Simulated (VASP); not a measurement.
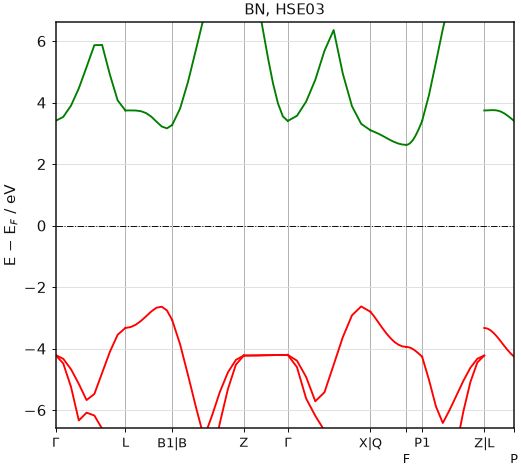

Band structure. Energies are counted from the Fermi level, put mid-gap where there is a gap.

**What lattice type does the k path imply?**

A rhombohedral lattice: the path Γ–L–B1|B–Z–Γ–X|Q–F–P1–Z|L–P runs through the special points of its Brillouin zone.

System: BN, space group R3m (No. 160), 2 atoms in the primitive cell; a = 2.502 Å, c = 10.119 Å (hexagonal axes).

Method: HSE03, VASP PAW PBE potentials, release 64 (N, B), no spin polarisation, no spin-orbit coupling, 8×8×8 k mesh, 520 eV cutoff, Gaussian smearing of 0.02 eV (VASP).

**Is there a gap? Give its size, its kind and where the band edges lie.**

The bands leave a gap. The gap along this path is 5.25 eV and indirect, from the valence-band top between Γ and X to the conduction-band bottom at F; the smallest direct gap is 5.86 eV, between L and B1.

**What are the direct gaps at L, F and Γ?**

The direct gaps are 7.07 eV at L, 6.57 eV at F and 7.61 eV at Γ.

The PAW data sets were made with another functional. The usual form of BN is layered hexagonal. In reduced coordinates of the cell that was run, L is (0.5, 0, 0), B1 is (0.5, 0.197, −0.197), B is (0.803, 0.5, 0.197), Z is (0.5, 0.5, 0.5), X is (0.349, 0, −0.349), Q is (0.651, 0.349, 0), F is (0.5, 0.5, 0), P1 is (0.651, 0.651, 0.197) and P is (0.803, 0.349, 0.349).

Time and hardware: the HSE03 band structure behind this (2 atoms in its input) took 11 min on 4 MPI ranks of AMD EPYC 9R45 (Zen 5). Launch command: `mpirun -np 4 vasp_std > vasp.out`. The host was shared, so the time is rough.
